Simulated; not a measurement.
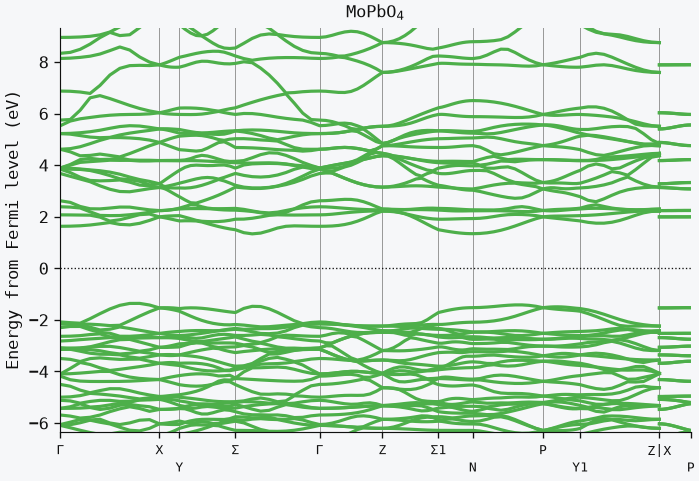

Band structure. Energies are counted from the Fermi level.

> What lattice type does the k path imply?

A body-centred tetragonal lattice: the path Γ–X–Y–Σ–Γ–Z–Σ1–N–P–Y1–Z|X–P runs through the special points of its Brillouin zone.

System: MoPbO₄, space group I4_1/a, 12 atoms in the primitive cell.

```
Pb Mo O
1.0
    -2.71560    2.71560    6.05325
     2.71560   -2.71560    6.05325
     2.71560    2.71560   -6.05325
Pb Mo O
2 2 8
Direct
  0.00000 0.00000 0.00000
  0.75000 0.25000 0.50000
  0.50000 0.50000 0.00000
  0.25000 0.75000 0.50000
  0.56630 0.96770 0.87180
  0.44450 0.81630 0.09860
  0.09590 0.69450 0.12820
  0.71770 0.34590 0.90140
  0.18370 0.28230 0.62820
  0.30550 0.43370 0.40140
  0.65410 0.55550 0.37180
  0.03230 0.90410 0.59860
```

PBEsol, built-in PAW, no spin polarisation, no spin-orbit coupling, 7×7×7 k mesh, 420 eV cutoff.

> Read off the fundamental gap and say whether it is direct.

The bands leave a gap. The gap along this path is 2.70 eV and indirect, from the valence-band top between Γ and X to the conduction-band bottom between Σ and Γ; the smallest direct gap is 2.81 eV, between Σ and Γ. At N the lowest conduction band lies only 0.01 eV higher.

> What are the direct gaps at X, Y and N?

The direct gaps are 3.53 eV at X, 3.40 eV at Y and 2.87 eV at N.

> How much do the top valence band and the lowest conduction band disperse along the path?

The top valence band spans 0.9 eV and the lowest conduction band 0.9 eV.

Spin-orbit coupling is left out, which matters for Pb. The PAW data sets were made with another functional. In reduced coordinates of the cell that was run, X is (0, 0, 0.5), Y is (−0.101, 0.101, 0.5), Σ is (−0.3, 0.3, 0.3), Z is (0.5, 0.5, −0.5), Σ1 is (0.3, 0.7, −0.3), N is (0, 0.5, 0), P is (0.25, 0.25, 0.25) and Y1 is (0.5, 0.5, −0.101).

Timing: the PBEsol band structure behind this (12 atoms in its input) took 43 s (wall time) on 4 threads of Arm Neoverse V2, with a peak memory of 1.3 GiB. The command was `dft run input.yaml --threads 4 --pin off --max-ram 11264MiB --backend cpu --events-out ev --progress --plain --runs-dir out`. The host was shared with other jobs. The program was a development build.
